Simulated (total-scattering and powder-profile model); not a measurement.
# The size of a CaCu₂Si₂ particle from small-angle scattering

A sphere 1.6 nm across, with 127 atoms, was cut from crystalline CaCu₂Si₂, and its scattering of X-rays was summed over all pairs of atoms. It lies in vacuum.

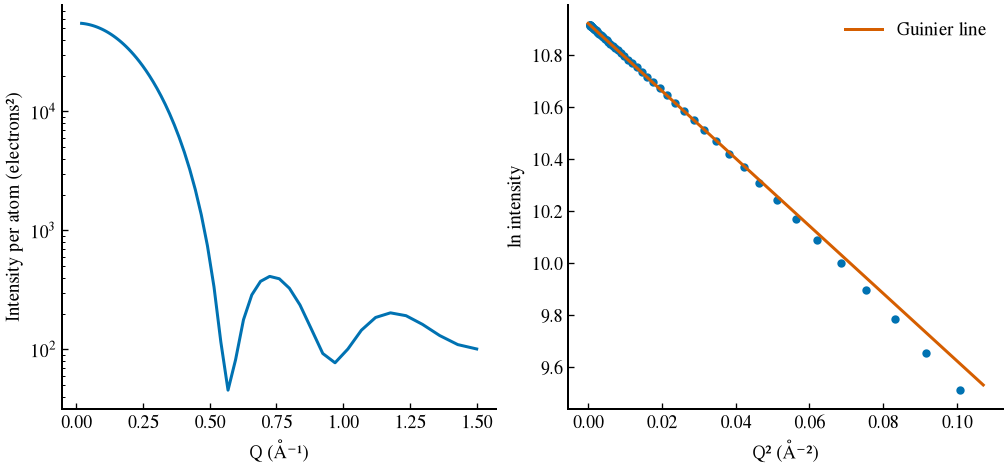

At small Q the intensity follows exp(−Q²R_g²/3). The slope of ln I against Q² is −13.0 Å², so R_g = √(3 × 13.0) = 6.2 Å; the atoms' positions give 6.1 Å. For a smooth sphere R_g = √(3/5) R, 6.2 Å for the radius of 8 Å. The first minimum, at 0.57 Å⁻¹, tells the size too: a sphere has it where QR = 4.49, so R = 7.9 Å.

Unless a measurement is named, the values are calculated.

Measured cost of a run of the study that this comes from (pymatgen, X-ray powder pattern, CaCu2Si2): 1.4 s on 1 thread of Arm Neoverse V1, shared host.
